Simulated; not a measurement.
**Tm: density, localisation and related maps**

```
Tm
1.0
    -1.93504    1.92888    1.93502
    -1.95503   -1.96365   -1.92024
     1.92026   -2.02320    2.01456
Tm
1
Cartesian
  -0.9849 -1.0290 1.0147
```

Space group P-1; a structure from a database of computed crystals, not necessarily the ambient phase; changed on purpose from its base cell (cell strained at random at fixed volume); computed pressure about 4 GPa in this cell; the SCF solution may not be the lowest one; no Hubbard U on the f states and no spin–orbit coupling; spin-polarised.

These are results of an electronic-structure code Kohn-Sham DFT of a periodic cell, BLYP, built-in PAW polarizable, not measurements.

In a PAW calculation such maps are meaningful between the atoms, not at the nuclei.

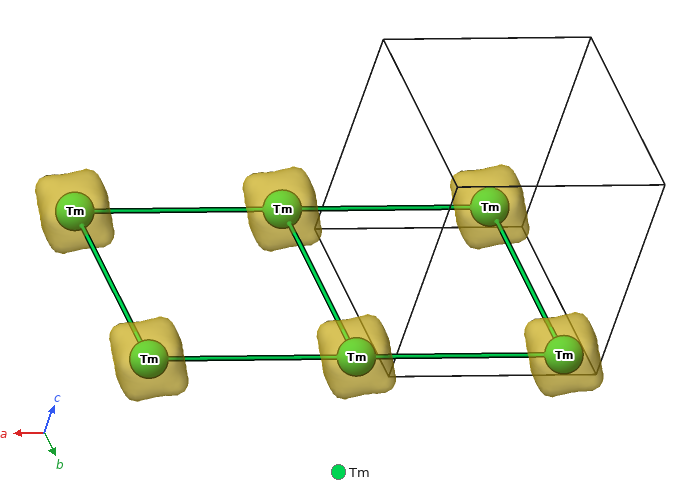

Figure 1. Isosurfaces of the spin density at +0.2 (yellow) and −0.2 e/Å³ (cyan), seen at an oblique angle. Sticks mark near contacts.

### Where is the spin, and how is it ordered?

The spin density sits on Tm: +1.2 μB in one cell of 1 atoms: parallel moments, as they must be, since the calculation's own cell holds one magnetic site. The cell of the calculation (1 atoms) carries 1.2 μB of net spin moment. Only one sign reaches the isovalue.

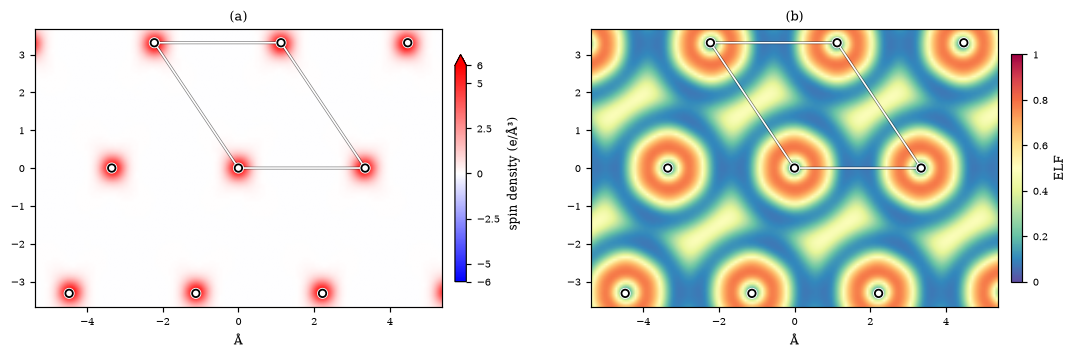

Figure 2. (a) spin density; (b) electron localisation function on the (011̄) plane of the conventional cell. Circles mark the nuclei in the plane (Tm).

### Read the bonding off the picture.

The plane passes through Tm nuclei.
Tm–Tm (3.35 Å): the ELF is about 0.10 at the midpoint (no localised pair shows between them).
Tm–Tm (3.50 Å): the ELF is about 0.10 at the midpoint; no shared electron pair shows on this line.
The features right at Tm lie inside the PAW spheres, where the map follows smoothed inner orbitals and isn't to be read closely.

Run time: the run behind this took 68 s of wall time on 2 threads of Arm Neoverse N1. The host was shared with other jobs. The program was a development build.
